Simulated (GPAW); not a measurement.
# CaSe: electron bands

CaSe (space group Fm3̄m, No. 225), a = 5.912 Å. These bands were taken from a PBE calculation by GPAW (a plane-wave cutoff of 450 eV). Dots are the computed points. Zero is the top of the valence band.

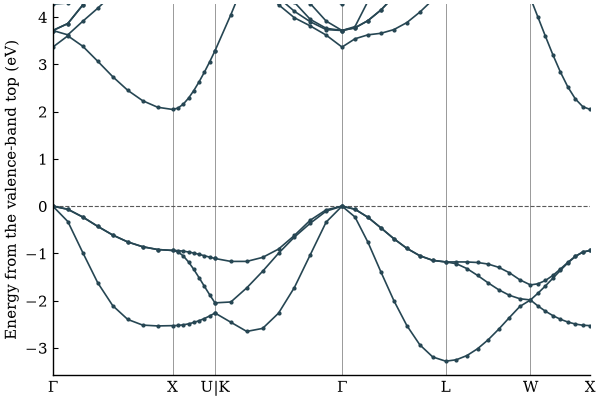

On the lines shown, the highest filled state is at Γ, the lowest empty one at X. That makes an indirect gap of 2.05 eV. Vertical transitions start at 2.98 eV, at X. The top valence bands (3 of them) reach down to −3.3 eV. PBE as a rule gives too small a gap, so the measured one is probably larger. Spin–orbit coupling isn't included.

Wall times in the study that this comes from, which may hold more runs than are used here (GPAW, PBE, CaSe, 2 atoms, cutoff 450 eV), all on 4 MPI ranks of Arm Neoverse V2, shared host:

| run | k-mesh | wall time |
| --- | --- | --- |
| SCF | 8×8×8 | 5.6 s |
| bands | – | 5.6 s |

Each time is that of one step. Some steps read the files of earlier runs, which need not all be listed here.
